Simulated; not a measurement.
# Valence spectra of TiTe₂ from ultraviolet to X-rays

TiTe₂ (space group P3̄m1, No. 164); a = 3.777 Å and c = 6.498 Å. Computed with PBE (a plane-wave cutoff of 420 eV and 12 × 12 × 4 k-points); the density of states was taken on 18 × 18 × 8 k-points. Each shell's density of states is weighted with its atomic cross section and broadened (Gaussian of 0.15 eV, Lorentzian of 0.05 eV).

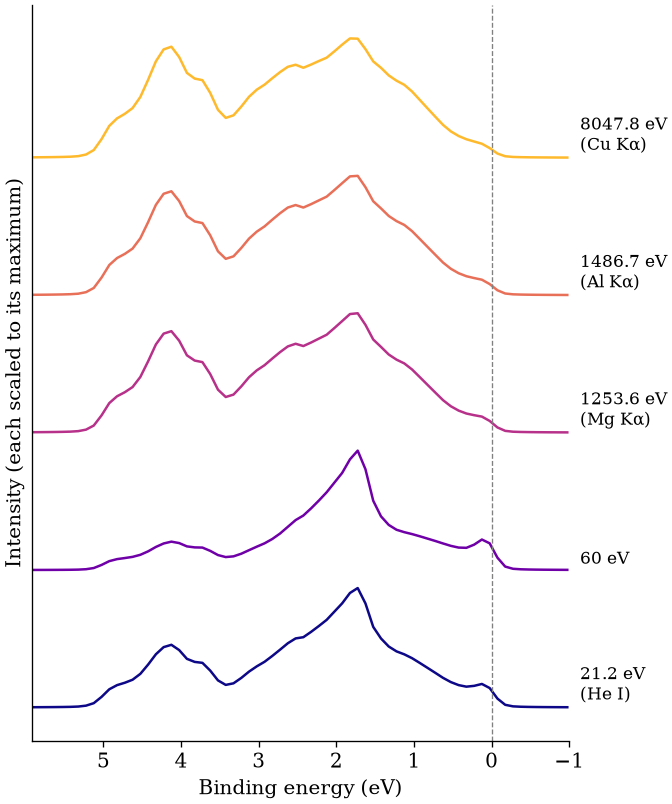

Shares of the plotted intensity:

| photon energy | Te 5p (%) | Ti 3d (%) | Te 5s (%) |
| --- | --- | --- | --- |
| 21.2 eV (He I) | 62 | 37 | 0 |
| 60 eV | 11 | 88 | 0 |
| 1253.6 eV (Mg Kα) | 89 | 6 | 4 |
| 1486.7 eV (Al Kα) | 90 | 4 | 4 |
| 8047.8 eV (Cu Kα) | 92 | 0 | 7 |

Te 5p gives 62 % of the plotted intensity at 21.2 eV and 92 % at 8047.8 eV. The share of Te 5p dips to 11 % at 60 eV. Another strong line lies outside the plot: Te 5s at 10.5 eV (with 1253.6, 1486.7 and 8047.8 eV photons).

Kohn–Sham levels stand in for ionisation energies here, which is an approximation. By the usual oxidation states every shell is full or empty here, so PBE may have closed a gap that the real material has. The run has no spin–orbit coupling, which matters for Te.

Cost of the run (SCF, bands and DOS, PBE, TiTe2, 3 atoms, k-mesh 12×12×4, cutoff 420 eV, dense mesh 18×18×8): 20 s of wall time on 2 threads of Arm Neoverse V1, shared host.
